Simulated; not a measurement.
# WH+ (singlet): inputs that go wrong at distance W1–H2 = 1.315 Å

2 inputs are run for WH+ (singlet) as typed; the log has to tell whether the result can be used and what must change.

Method: the settings change from run to run; program: unnamed code, Gaussian basis.

32 further runs of the same task are left out: 8 for a known fault of the program, 21 that didn't finish, 3 set aside as unsound or not needed.

**1. What is computed**

The geometry derives from a PBE0/def2-TZVP stationary point (not a proven minimum). One bond is set to the value named and the two fragments are kept rigid. No spin-orbit coupling is included. Elements past krypton take def2 core potentials.

2 atoms, charge 1, spin multiplicity 1.

Atoms are counted from 1 here; the program's logs count them from 0.

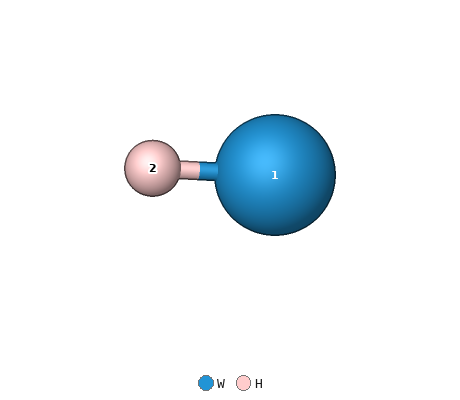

The structure; tungsten blue, hydrogen pink; atoms are numbered from 1 in the order of the file.

**2. Input 1**

Input file in.yaml:

```yaml
crystal:
  periodic: [false, false, false]
  atoms:
    - {symbol: W, position_ang: [0.000000, 0.000000, 0.000000]}
    - {symbol: H, position_ang: [0.000000, 0.000000, 1.315000]}
basis:
  gaussian: {orbitals: def2-SVP}
total_charge: 1
correlation: {active_space: {ras: {orbitals: [3, 0, 30], electrons: 26, max_holes: 2, max_particles: 2}, fixed_orbitals: true}}
scf: {lower_state_search: light}
output: {forces: true}
```

Started as:

```console
$ dft run in.yaml --threads 1 --pin off --events-out ev --progress --plain --max-ram 2393MiB
```

Log:

```text
Functional definition: HF
  name "HF"
  cite "Fock, Z. Phys. 61, 126 (1930) doi:10.1007/BF01340294"
  parent pbe
  exchange = exact_x
  correlation = 0
370 factors; integrals over basis functions are off by at most 7.2e-4 eV
mean field evaluation 1: about -1805.8618 eV, gradient 1.9e1 eV
mean field evaluation 2: about -1805.8643 eV, gradient 1.9e1 eV
mean field evaluation 4: about -1806.9631 eV, gradient 2.7e0 eV
mean field evaluation 8: about -1807.5536 eV, gradient 9.7e-1 eV
mean field evaluation 16: about -1807.6696 eV, gradient 2.8e-4 eV
mean field evaluation 32: about -1807.7095 eV, gradient 1.6e-2 eV
mean field evaluation 64: about -1806.9238 eV, gradient 5.7e0 eV
mean field evaluation 96: about -1807.6699 eV, gradient 2.6e-1 eV
mean field evaluation 128: about -1807.2489 eV, gradient 2.3e0 eV
mean field evaluation 160: about -1807.4233 eV, gradient 3.2e0 eV
mean field evaluation 192: about -1807.7069 eV, gradient 9.2e-2 eV
mean field evaluation 224: about -1807.6696 eV, gradient 2.3e-6 eV
mean field -1807.70959815 eV, -66.4321024223 hartree, gradient 1.4e-6 eV, S^2 0.000000; 17 other end points of the search recorded, 0 dependent functions left out
reference -1807.70959815 eV, -66.4321024223 hartree; 7, 7 occupied and 30, 30 virtual orbitals, 370 factors
Error: 26 electrons in 33 orbitals form no window around the highest filled level of the reference
```

Wall time 0.81 s (1 thread of Arm Neoverse V1, shared host).

What is wrong: The run stopped with an error. The electron count of the restricted space is wrong. Cure: count the correlated electrons again.

**3. Input 2**

Input file in.yaml:

```yaml
crystal:
  periodic: [false, false, false]
  atoms:
    - {symbol: W, position_ang: [0.000000, 0.000000, 0.000000]}
    - {symbol: H, position_ang: [0.000000, 0.000000, 1.315000]}
basis:
  gaussian: {orbitals: def2-SVPD}
total_charge: 1
correlation: {active_space: {ras: {orbitals: [7, 0, 36], electrons: 14, max_holes: 2, max_particles: 2}, fixed_orbitals: true}}
multiplicity: 3
```

Launched as before.

Log:

```text
Error: YAML parse error: error: line 10 column 1: unknown field `multiplicity`, expected one of crystal, accuracy, basis, kpoints, hamiltonian, magnetization, projection, total_charge, correlation, batch, efield, external_charges, scf, relax, neb, saddle, md, ramp, phonons, dielectric, real_time, elastic, magnetic_configurations, gw, evaluate, workflow, output, checkpoint, execution
  --> <input>:10:1
   |
 8 | total_charge: 1
 9 | correlation: {active_space: {ras: {orbitals: [7, 0, 36], electron…
10 | multiplicity: 3
   | ^ unknown field `multiplicity`, expected one of crystal, accuracy, basis, kpoints, hamiltonian, magnetization, projection, total_charge, correlation, batch, efield, external_charges, scf, relax, neb, saddle, md, ramp, phonons, dielectric, real_time, elastic, magnetic_configurations, gw, evaluate, workflow, output, checkpoint, execution
```

It took 0.03 s on 1 thread of Arm Neoverse V1, shared host.

What is wrong: The run was refused. The input holds a key that the program doesn't read here. Cure: remove it or spell it as the reference does.

**4. How the runs ended**

```tsv
input	level	ended	cause	time
1	CISD/def2-SVP	stopped by an error	the electron count of the restricted space is wrong	0.81 s
2	CISD/def2-SVPD	refused	the input holds a key that the program doesn't read here	0.03 s
```

1 stopped by an error, 1 refused.
